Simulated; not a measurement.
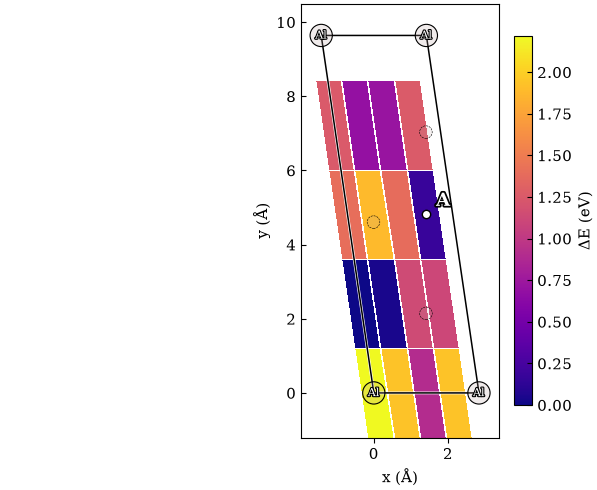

C on an Al(101) slab cut from the P6_3/mmc phase, its upper half relaxed before the scan (9 atoms of substrate and one adsorbate in a 1 × 1 cell). 
- C is moved over the surface cell; relaxed at each place: the height of the adsorbate's atoms; substrate rigid; the origin of the map has the adsorbate above Al9.
- Places are given modulo a cell vector. The map is drawn in real space over the plane of the surface.
- The grid has 4 × 4 points.
- All energies are given in eV relative to the lowest grid point.
- The relaxed height changes by up to 1.7 Å between neighbouring points. With one adsorbate in each 1 × 1 cell, its nearest image is 2.8 Å away, so neighbouring adsorbates interact.
- These are results of DFT PBEsol, scalar-relativistic, plane waves, PAW, not measurements. Settings: cutoff 420 eV, k-mesh 9×3×1, gaussian smearing 0.1 eV, no spin polarisation.

In the figure: one coloured cell a grid point, labelled circles for the atoms of the top layer and small ones for the second layer, the outline of one cell of the plane, the point A.

Question: Is A at rest? If not, where is it pushed?

Answer: A, at (3/4, 2/4) of the cell vectors, is not a stationary point. The computed force is 1.1 eV/Å in the plane, pointing up in the picture (components −0.1 and 1.1 eV/Å).

PAW datasets: the set soft_1.

Cost: the run behind this (10 atoms in its input) took 22 min of wall time on one thread of Arm Neoverse V2. The command was `dft run input.yaml --threads 1 --pin off --max-ram 3072MiB --backend cpu --events-out ev --progress --plain --runs-dir out`. The host was shared with other jobs. The program was a development build.
